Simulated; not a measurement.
# LaRhSi3 (I4mm): from the first guess to the electronic structure

Aim: bring LaRhSi3 (I4mm) to zero pressure, then compute its bands, density of states and charges.

Program: an electronic-structure code. Level of theory: DFT PBE, scalar-relativistic, plane waves, PAW. These are calculated values, not measurements.

**Experimental background.**

LaRhSi₃: measured structural, superconducting and electronic properties

These values refer to the non-centrosymmetric tetragonal phase of LaRhSi₃, space group I4mm, with the BaNiSn₃ structure. Rietveld refinement of X-ray data from a powdered, arc-melted and annealed sample gave a = 4.2694 ± 0.0003 Å and c = 9.8357 ± 0.0010 Å at room temperature [1]. Thermal expansion and zero-point motion make this cell larger than a static one, by roughly a few tenths of a percent in length.

Polycrystalline material made in the same way becomes superconducting at 2.16 ± 0.08 K in zero field, as seen in magnetic susceptibility, resistivity and specific heat [1]. The normal-state specific heat gives an electronic coefficient of 6.04 mJ/(mol K²) per formula unit [1]. The T³ term, fitted between 2.25 and 7 K, corresponds to a Debye temperature of 357 K, counting all atoms in the formula unit [1].

De Haas–van Alphen work on single crystals, quoted from earlier studies, found effective masses up to 1.6 mₑ [1].

The least direct value is the electron-phonon coupling, λ ≈ 0.5, obtained from the transition and Debye temperatures by McMillan's formula with an assumed μ* = 0.13; the source concludes that coupling is weak [1]. A λ of this size would raise the electronic coefficient about 1.5-fold above the bare band value.

Sources

[1] "Specific heat and $\mu$SR study on the noncentrosymmetric superconductor LaRhSi3" (2011, arXiv:1108.0193)

Compared below:

From “Specific heat and \muSR study on the noncentrosymmetric superconductor LaRhSi3”, 2011, arxiv:1108.0193, for a powder of LaRhSi3 at 300 K: lattice constant a 4.2694 ± 0.0003 Å; lattice constant c 9.8357 ± 0.001 Å.

How close the calculation comes is told below.

**1. Starting point**

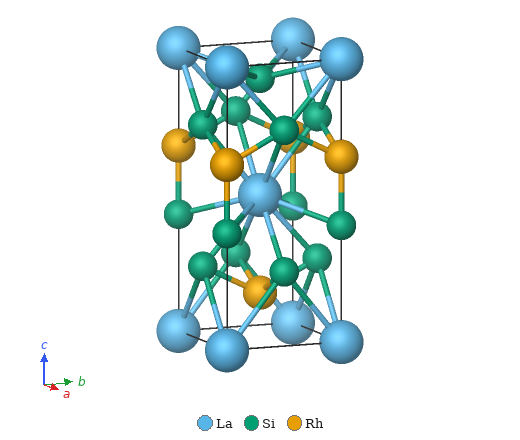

Start, viewed slightly off an axis; lanthanum blue, silicon teal, rhodium amber. Atoms on the faces are drawn again on the opposite ones. The cell drawn here is the conventional one.

Structure file:

```
CELL_PARAMETERS angstrom
-2.13487 2.13487 4.93463
2.13487 -2.13487 4.93463
2.13487 2.13487 -4.93463
ATOMIC_POSITIONS crystal
La 0.99950 0.99950 0.00000
Si 0.41193 0.41193 0.00000
Si 0.26202 0.76202 0.50000
Si 0.76202 0.26202 0.50000
Rh 0.65453 0.65453 0.00000
```

**2. Relaxing cell and atoms**

Input file input.yaml:

```yaml
crystal:
  lattice:
    - [-2.13486789, 2.13486789, 4.93463177]
    - [2.13486789, -2.13486789, 4.93463177]
    - [2.13486789, 2.13486789, -4.93463177]
  atoms:
    - { symbol: La, position: [0.99949889, 0.99949889, 0.0] }
    - { symbol: Si, position: [0.41193168, 0.41193168, 0.0] }
    - { symbol: Si, position: [0.26201892, 0.76201892, 0.5] }
    - { symbol: Si, position: [0.76201892, 0.26201892, 0.5] }
    - { symbol: Rh, position: [0.65453058, 0.65453058, 0.0] }
basis:
  ecutwfc: 420
  ecutrho_ratio: 4
kpoints:
  mp_grid: { grid: [14, 14, 14] }
hamiltonian:
  xc: pbe
scf:
  occupations: { method: gaussian, width: 0.05 }
output:
  forces: true
  stress: true
  eigenvalues: true
relax:
  f_tol: 0.01
  max_steps: 60
  cell: { stress_tol: 0.04 }
```

Command:

```
$ dft run input.yaml --threads 2 --pin off --max-ram 5120MiB --backend cpu --events-out ev --progress --plain --runs-dir out
```

What it wrote, cut to the lines that bear on the results:

```text
Warning: RAYON_NUM_THREADS=2 ignored (pool sized by the plan → 2); use --threads N
[...]
Pseudopotentials: kind: paw
Pseudopotential: La, paw, valence charge 11, recommended cutoff 420 eV (normal), La.paw
Pseudopotential: Si, paw, valence charge 4, recommended cutoff 420 eV (normal), Si.paw
Pseudopotential: Rh, paw, valence charge 17, recommended cutoff 420 eV (normal), Rh.paw
Functional definition: PBE
[...]
Crystal: 5 atoms, lattice volume = 89.962 Å³
Basis set: ecut = 420 eV, 1753 PW (Γ), exchange–correlation on 80×80×80 points (8 copies of the dense FFT grid, shifted against one another)
Bands: 25, of which v1, the nominal top of the filled ones, is band 20 counted from 1 (19 counted from 0)
Symmetry: 8 space group operations
Space group: I4mm (ITA 107), of the structure as read, at distance tolerance 4.5e-5 Å
k-points: 244 of 2744 (time reversal used)
[...]
SCF iter   1: F=—  HF=-14564.609747 eV  |F-HF|=—  |Δ(HF+E_count)|=         —  Δρ=3.52e-3  dr2=1.08e-2  ethr=1.77e-3  ⟨swp⟩=5.9  Hψ=28472  notcnv=0
[...]
relax step   1: F+E_penalty+E_count = -14564.60989452 eV  Δ(F+E_penalty+E_count) = +0.000e0 eV  max|allowed force component| = 6.776e-2 eV/Å  Δτ_max = 0.0000 Å  P = +1.147 GPa  Ω = 89.962 Å³  (7 SCF iters, dr2 threshold 1.00e-7 eV, accepted)
[...]
Free energy (F): -14564.612923 eV
[...]
E sigma→0 (E₀):  -14564.611731 eV
Entropy (-TS):   -0.002385 eV (-0.477 meV/atom)
Fermi energy:    12.817638 eV
[...]
--- Forces (eV/Å), atoms counted from 1 ---
  atom   1  La     0.00000000     0.00000000     0.00352239
  atom   2  Si    -0.00000000     0.00000000     0.00210334
  atom   3  Si    -0.00000000    -0.00000000    -0.00022071
  atom   4  Si     0.00000000     0.00000000    -0.00022071
  atom   5  Rh     0.00000000     0.00000000    -0.00518518
[...]
--- Stress (GPa, compression-positive) ---
        0.015327      -0.000000      -0.000000
       -0.000000       0.015327      -0.000000
       -0.000000      -0.000000       0.011573
  P = ⅓ Tr σ = 0.0141 GPa (0.141 kbar)
--- Band table (eV; the first three rows and the last of 244) ---
[... band rows left out ...]
[...]
--- Relaxed structure (4 steps of the walk, 4 accepted, 1 SCFs on fresh bases) ---
  F+E_penalty+E_count = -14564.61292328 eV   max|allowed force component| = 5.185e-3 eV/Å   (the final SCF, on the basis selected at the relaxed cell)
  cell:  # Å, volume = 90.7659 Å³
    - [-2.141573439711575, 2.141573439711575, 4.9476244066079325]
    - [2.141573439711575, -2.141573439711575, 4.9476244066079325]
    - [2.141573439711575, 2.141573439711575, -4.9476244066079325]
  atoms:
    - { symbol: La, position: [0.9993978796197751, 0.9993978796197751, -1.3967931295998417e-33] }
    - { symbol: Si, position: [0.4118109672764503, 0.4118109672764503, -2.3317151109758416e-33] }
    - { symbol: Si, position: [0.26218793745719204, 0.7621879374571923, 0.5000000000000001] }
    - { symbol: Si, position: [0.7621879374571923, 0.26218793745719204, 0.5000000000000001] }
    - { symbol: Rh, position: [0.6544142681893904, 0.6544142681893904, -2.344465296966954e-34] }
```

It took 3.3 min on 2 threads of Arm Neoverse V1, shared host; peak memory 0.76 GiB.

Relaxation path:

```
step  energy from step 1 (meV/atom)  largest force component (eV/Å)  pressure (GPa)  volume (Å³/atom)
   1                            0.0                           0.068            1.15            17.992
   2                           -0.5                           0.023           -0.22            18.191
   3                           -0.6                           0.009           -0.01            18.157
   4                           -0.6                           0.005            0.01            18.153
   5                           -0.6                           0.005            0.01            18.153
```

Step 1 is the start. Step 5 repeats the geometry before it on a plane-wave basis chosen anew for the final cell, which leaves the energy as it was. The run keeps the 8 symmetry operations that it found, so it can't reach a distortion that breaks them.

Result: volume 18.153 Å³/atom, pressure 0.01 GPa, no gap.

**3. The cell, before and after**

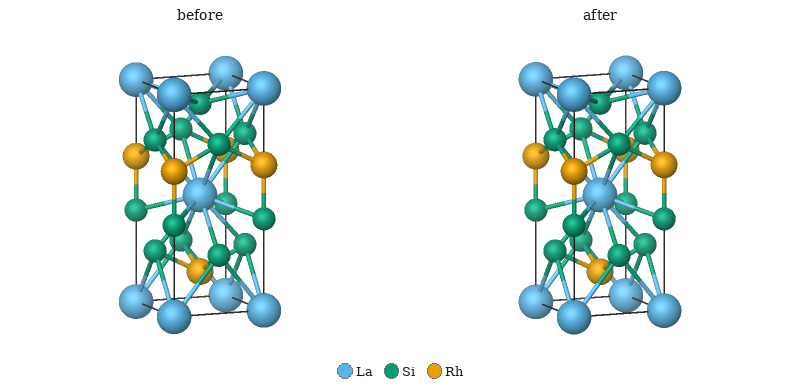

The structure before (left) and after (right), at one scale. Drawn in the start's conventional cell.

How the cell compares, before and after:

| cell as typed | before | after | change |
| --- | --- | --- | --- |
| a (Å) | 5.785 | 5.801 | +0.3 % |
| b (Å) | 5.785 | 5.801 | +0.3 % |
| c (Å) | 5.785 | 5.801 | +0.3 % |
| α (°) | 136.69 | 136.67 | -0.02° |
| β (°) | 136.69 | 136.67 | -0.02° |
| γ (°) | 62.92 | 62.94 | +0.03° |
| volume (Å³/atom) | 17.992 | 18.153 | +0.9 % |
| shortest distance (Å) | 2.384 | 2.392 | +0.4 % |
| space group | I4mm | I4mm | same |

**4. The electronic structure**

Input file input.yaml:

```yaml
crystal:
  lattice:
    - [-2.1415734397, 2.1415734397, 4.9476244066]
    - [2.1415734397, -2.1415734397, 4.9476244066]
    - [2.1415734397, 2.1415734397, -4.9476244066]
  atoms:
    - { symbol: La, position: [0.9993978796, 0.9993978796, 0.0] }
    - { symbol: Si, position: [0.4118109673, 0.4118109673, 0.0] }
    - { symbol: Si, position: [0.2621879375, 0.7621879375, 0.5] }
    - { symbol: Si, position: [0.7621879375, 0.2621879375, 0.5] }
    - { symbol: Rh, position: [0.6544142682, 0.6544142682, 0.0] }
basis:
  ecutwfc: 420
  ecutrho_ratio: 4
kpoints:
  mp_grid: { grid: [14, 14, 14] }
  band_path:
    path:
      - [[0.0, 0.0, 0.0], [0.0, 0.0, 0.5], [0.25, 0.25, 0.25], [0.0, 0.5, 0.0], [0.0, 0.0, 0.0], [0.5, 0.5, -0.5], [0.29683953, 0.70316047, -0.29683953]]
      - [[-0.29683953, 0.29683953, 0.29683953], [0.0, 0.0, 0.0]]
      - [[0.0, 0.0, 0.5], [-0.09367906, 0.09367906, 0.5]]
      - [[0.5, 0.5, -0.09367906], [0.5, 0.5, -0.5]]
    npoints: 14
hamiltonian:
  xc: pbe
scf:
  occupations: { method: gaussian, width: 0.05 }
  n_extra_bands: 18
output:
  forces: true
  stress: true
  eigenvalues: true
  populations: true
  hubbard: { sites: [{ species: La, l: f }] }
  dos: { projected: true, de: 0.02, nscf_kmesh: { grid: [21, 21, 21] } }
  bader: true
```

Command:

```
$ dft run input.yaml --threads 2 --pin off --max-ram 5120MiB --backend cpu --events-out ev --progress --plain --runs-dir out
```

What it wrote:

```text
Warning: RAYON_NUM_THREADS=2 ignored (pool sized by the plan → 2); use --threads N
La: projections on atomic orbitals take those of the free atom [Kr 4d10] 4f0 5s2 5p6 5d1 6s2, of charge +0.00 (hamiltonian.pseudopotentials.projection_atoms); the dataset's partial waves leave at most 1.9e-5 of an orbital's norm unspanned inside its sphere
scf.n_extra_bands = 18 over 20 filled bands (N_el = 40.0): the run solves 38 bands
Engine: dft, aarch64-unknown-linux-gnu
[... 5 set-up lines as earlier in the session ...]
  parameter kappa = 0.804
  parameter beta = 0.06672455060314922
  exchange = pbe_x(kappa = kappa, mu = beta*pi^2/3)
  correlation = pbe_c(beta = beta)
Crystal: 5 atoms, lattice volume = 90.766 Å³
Basis set: ecut = 420 eV, 1761 PW (Γ), exchange–correlation on 80×80×80 points (8 copies of the dense FFT grid, shifted against one another)
Bands: 38, of which v1, the nominal top of the filled ones, is band 20 counted from 1 (19 counted from 0)
[... 2 set-up lines as earlier in the session ...]
k-points: 244 of 2744 (time reversal used)
Non-local potential: La, projectors of the file, l = 0: 3, l = 1: 2, l = 2: 2, l = 3: 3
Non-local potential: Si, projectors of the file, l = 0: 2, l = 1: 2, l = 2: 2
Non-local potential: Rh, projectors of the file, l = 0: 3, l = 1: 2, l = 2: 2, l = 3: 1
PAW form: soft (Blöchl's): semilocal exchange-correlation on the pseudo side does not see the compensation charge
PAW one-centre angular grid: La, 590 points (default); XC on 64 Gauss nodes
PAW one-centre angular grid: Si, 110 points (default); XC on 64 Gauss nodes
PAW one-centre angular grid: Rh, 590 points (default); XC on 64 Gauss nodes
Initial density: superposition of atomic densities (neutral atoms: chi_scale 0, normalization atom), corrected by the library's trained network
Initial wavefunctions: pseudopotential atomic-orbital guess
Functional: x = pbe(κ = 0.804, μ = 0.2195149727645171), c = pbe(β = 0.06672455060314922)
SCF iter   1: F=—  HF=-14564.612637 eV  |F-HF|=—  |Δ(HF+E_count)|=         —  Δρ=3.54e-3  dr2=1.16e-2  ethr=1.77e-3  ⟨swp⟩=5.2  Hψ=39309  notcnv=0  defer=580
preconditioner: auto → Kerker (q_TF=auto, 2.380 Å⁻¹)  [metal: Δε(μ)=0.003 eV  Ē_g=10.171 eV  σ=0.050 eV  W_gap=0.04  n_scr=14 (ndim 8)  ℏωp=21.3 eV  f_vac=0.000  D(μ)=1.86/eV (n_scr^D=10)]
SCF iter   2: F=—  HF=-14564.613130 eV  |F-HF|=—  |Δ(HF+E_count)|=   4.93e-4  Δρ=1.99e-3  dr2=4.22e-3  ethr=2.90e-5  ⟨swp⟩=1.8  Hψ=11606  notcnv=0  defer=1197
SCF iter   3: F=—  HF=-14564.612947 eV  |F-HF|=—  |Δ(HF+E_count)|=   1.83e-4  Δρ=2.99e-4  dr2=1.48e-4  ethr=1.05e-5  ⟨swp⟩=2.0  Hψ=9416  notcnv=0  defer=1197
SCF iter   4: F=—  HF=-14564.612923 eV  |F-HF|=—  |Δ(HF+E_count)|=   2.42e-5  Δρ=9.12e-5  dr2=8.31e-6  ethr=3.70e-7  ⟨swp⟩=2.0  Hψ=10126  notcnv=0  defer=1197
SCF iter   5: F=—  HF=-14564.612923 eV  |F-HF|=—  |Δ(HF+E_count)|=   4.26e-7  Δρ=2.97e-5  dr2=1.04e-6  ethr=2.08e-8  ⟨swp⟩=2.7  Hψ=11379  notcnv=0  defer=1197
SCF iter   6: F=-14564.612923 eV  HF=-14564.612923 eV  |F-HF|=3.07e-8  |Δ(HF+E_count)|=   2.62e-8  Δρ=8.04e-6  dr2=7.18e-8  ethr=2.50e-10  ⟨swp⟩=8.4  Hψ=47928  notcnv=0
SCF 1 converged in 6 iterations: F = -14564.612923 eV  dr2 = 7.18e-8
NSCF: frozen V_eff on 130 k-points
NSCF: frozen V_eff on 726 k-points
SCF converged after 6 iterations
Free energy (F): -14564.612923 eV
Harris-Foulkes:  -14564.612923 eV  (|F-HF|=3.07e-8)
Internal energy: -14564.610539 eV  (E = F + TS)
E sigma→0 (E₀):  -14564.611731 eV
Entropy (-TS):   -0.002385 eV (-0.477 meV/atom)
Fermi energy:    12.817654 eV
--- Per-component energies (eV) ---
  E_band       = -187.457322
  E_kinetic    = 892.152724
  E_local      = -3081.551269  (includes V_loc(G=0)·N_el)
  E_nonlocal   = 525.276820
  E_hartree    = 1195.299847
  E_xc         = -530.868243
  E_vxc        = -571.897667  (∫ρ·V_xc dr)
  E_paw        = -10541.300608  (= ΣΔE_a)
  E_vpaw       = -342.048695  (= ΣTr[D̂ρ^β])
  E_aug_tail   = 0.000937  (compensation charges beyond the density's cutoff)
  E_ewald      = -3023.620745
  E_smearing   = -0.002385  (= −TS)
  E_closure    = 0.000000  (closes the sum)
  Σ components = -14564.612923   (vs F -14564.612923, Δ=0.00e0)
--- Forces (eV/Å), atoms counted from 1 ---
  atom   1  La     0.00000000    -0.00000000     0.00336664
  atom   2  Si    -0.00000000    -0.00000000     0.00208686
  atom   3  Si    -0.00000000    -0.00000000    -0.00019923
  atom   4  Si     0.00000000    -0.00000000    -0.00019923
  atom   5  Rh     0.00000000     0.00000000    -0.00514668
  max |Σ_I F_I| component: 9.17e-5 eV/Å
--- Stress (GPa, compression-positive) ---
        0.015288       0.000000      -0.000000
        0.000000       0.015288       0.000000
       -0.000000      -0.000000       0.011620
  P = ⅓ Tr σ = 0.0141 GPa (0.141 kbar)
--- Band table (eV; the first three rows and the last of 244) ---
  k-point 0: bands = ["-65.8500", "-33.7867", "-33.7867", "-33.7662", "-19.5297", "-3.4905", "-3.2421", "-3.2421", "1.3354", "6.3918", "6.5244", "7.9165", "7.9165", "9.3159", "9.5947", "9.9003", "10.2930", "11.1276", "11.1276", "13.0704", "13.0704", "14.0023", "14.2115", "14.9367", "15.0444", "15.0444", "15.3028", "15.3969", "15.7507", "15.7507", "15.8613", "17.1207", "17.1207", "17.6915", "18.6283", "18.6283", "18.9239", "19.2015"]
  k-point 1: bands = ["-65.8499", "-33.7868", "-33.7868", "-33.7662", "-19.5281", "-3.4865", "-3.2665", "-3.2564", "1.4336", "6.3076", "6.3907", "7.8065", "8.0186", "9.4535", "9.8011", "9.8549", "10.2143", "11.1904", "11.2767", "12.4762", "12.8833", "14.1092", "14.4039", "15.0011", "15.0280", "15.0342", "15.3130", "15.4086", "15.5496", "15.8162", "16.3474", "16.8822", "17.0787", "17.5548", "18.5996", "18.6421", "19.1538", "19.2702"]
  k-point 2: bands = ["-65.8499", "-33.7871", "-33.7871", "-33.7661", "-19.5234", "-3.4765", "-3.3272", "-3.2963", "1.7110", "5.8599", "6.3423", "7.6782", "8.2266", "9.5814", "9.7516", "10.1030", "10.2057", "11.2460", "11.4030", "11.8670", "12.6182", "14.2169", "14.7230", "14.9837", "14.9910", "15.0663", "15.3327", "15.4422", "15.4536", "16.0468", "16.3846", "16.7391", "16.9798", "17.4897", "18.5301", "18.5333", "19.2281", "20.2890"]
  k-point 243: bands = ["-65.8500", "-33.7867", "-33.7867", "-33.7663", "-19.5275", "-3.6610", "-3.2484", "-3.2484", "2.2190", "5.1604", "6.2213", "8.3311", "8.3311", "8.4864", "9.9648", "10.4147", "10.4147", "10.6011", "12.5941", "13.6195", "13.6195", "14.2592", "14.3283", "14.8109", "14.9420", "15.0709", "15.0709", "15.1638", "15.4178", "15.4178", "15.7095", "16.3954", "16.3954", "16.6661", "17.1204", "17.9625", "18.4061", "18.4061"]
--- Löwdin populations: 5 sites ---
  site symbol       q [e]
     0     La     10.8862
     1     Si      4.0374
     2     Si      3.9654
     3     Si      3.9654
     4     Rh     16.8516
  spilling = 0.007350 (of n_electrons = 40.000000)
--- Bader charges: 5 sites ---
  site symbol  charge [e]  shift [e]
     0     La      1.4553     0.0000
     1     Si     -0.3648     0.0021
     2     Si      0.1142     0.0005
     3     Si      0.1142     0.0005
     4     Rh     -1.3189     0.0031
  estimated error of the sums over rays = 1.1e-3 e
--- Occupation matrices: 1 shell (Löwdin-built; ε = 2.00e-2, provisional) ---
  La0 f_4F: site group C4v (4mm)
  La0 f_4F -      Tr n = 0.1279  λ = 0.010 0.010 0.019 0.021 0.021 0.023 0.025  [7× z3 0.14 E(0.57)]
  Tr n, λ and their labels are of the run-group-symmetrised matrices; stabiliser: 16 of 16 elements of G0×{1,Θ} (closed), max defect 7.6e-17 at τ = 4.2e-3
```

Run time: 3.5 min. Hardware: 2 threads of Arm Neoverse V1, shared host; peak memory 1.5 GiB.

In short: volume 18.153 Å³/atom, pressure 0.01 GPa, a metal on this mesh.

Levels next to the Fermi level at the named points, in eV from the Fermi level:

```
point             filled           empty
    Γ  -2.52 -1.69 -1.69  0.25 0.25 1.19
    X  -2.58 -2.12 -1.79  1.88 2.00 2.17
    P  -2.41 -2.41 -1.85  1.35 2.07 2.07
    N  -2.08 -1.33 -0.51  0.01 1.46 1.78
    M  -2.40 -2.22 -0.22  0.80 0.80 1.44
    S  -1.99 -1.24 -0.31  0.57 1.70 2.02
   S0  -1.99 -1.24 -0.31  0.57 1.70 2.02
    R  -2.23 -2.07 -1.51  1.66 2.02 2.08
    G  -2.23 -2.07 -1.51  1.66 2.02 2.08
```

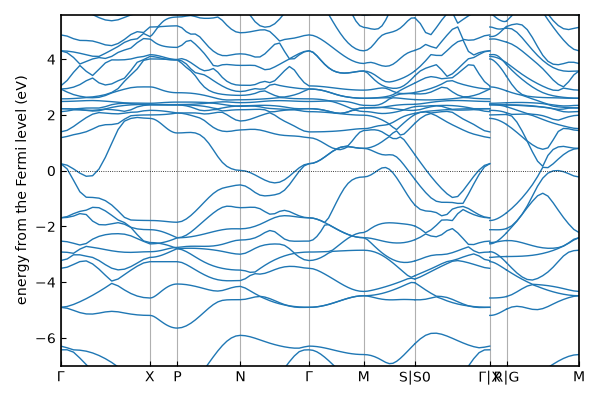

Bands along the path. Levels are joined in order of energy over 14 intervals a leg, so crossings can look like kinks. Deeper bands lie below the window.

The density of states, summed over windows 1 eV wide (Fermi level at zero):

```
from  to  total  La 4f  Si 3p  Rh 4d  La 5d  Si 3s
  -7  -6   1.51   0.01   0.28   0.23   0.12   0.76
  -6  -5   0.46   0.00   0.21   0.10   0.03   0.08
  -5  -4   3.96   0.02   1.74   1.67   0.22   0.10
  -4  -3   3.84   0.02   1.16   2.17   0.23   0.07
  -3  -2   4.75   0.04   1.30   2.60   0.45   0.18
  -2  -1   3.19   0.06   1.28   0.94   0.57   0.16
  -1   0   1.85   0.09   0.75   0.39   0.33   0.16
   0   1   1.71   0.18   0.64   0.24   0.37   0.13
   1   2   3.36   1.09   0.63   0.28   0.90   0.20
   2   3  13.50  10.68   0.80   0.34   0.99   0.34
   3   4   5.21   1.31   1.30   0.23   1.45   0.46
   4   5   3.68   0.25   1.11   0.14   1.27   0.33
```

Below -7 eV the file holds 3.3 more states, down to its end at -10 eV.

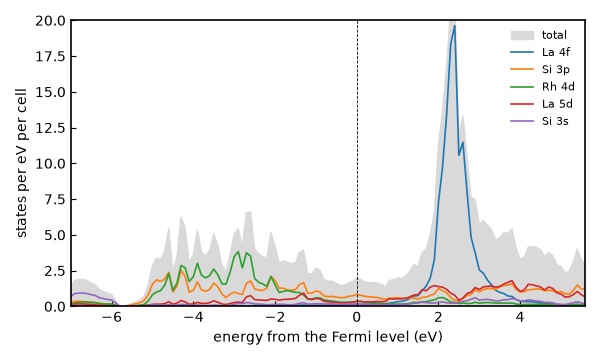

Total and projected density of states, in bins of 0.1 eV; the range shown is -7 to 5.588 eV. The tallest peak, 22 states per eV at 2.4 eV, runs off the scale.

The projection uses the shells of the potentials' files: it has no valence p orbitals on Rh, so such weight is missing from the shares.

**5. What came out**

```
                 quantity                                                                      value
              space group                                                             I4mm (No. 107)
        conventional cell  a = 4.283 Å, b = 4.283 Å, c = 9.895 Å, α = 90.00°, β = 90.00°, γ = 90.00°
                   volume                                                             18.153 Å³/atom
                 pressure                                                                   0.01 GPa
                      gap                                                               none (metal)
states at the Fermi level                                                        2.0 per eV per cell
            Bader charges                                      La +1.46; Si -0.36, +0.11; Rh -1.32 e
```

What this shows: Over the one relaxation shown the cell moved from 17.99 to 18.15 Å³/atom, a change of +0.9 %, where the pressure is zero within 0.01 GPa. Bands cross the Fermi level, so it is a metal at this level; the largest share of the states at the Fermi level is Si 3p (44 % of the projected weight). La gives up the most charge, +1.46 e by Bader's partition. Against the measured lattice constant a of LaRhSi3, 4.2694 Å (300 K; powder; “Specific heat and \muSR study on the noncentrosymmetric superconductor LaRhSi3”, 2011, arxiv:1108.0193), the calculated 4.283 Å is off by +0.3 %. The calculation is for 0 K without zero-point motion. Against the measured lattice constant c of LaRhSi3, 9.8357 Å (300 K; powder; “Specific heat and \muSR study on the noncentrosymmetric superconductor LaRhSi3”, 2011, arxiv:1108.0193), the calculated 9.895 Å is off by +0.6 %.
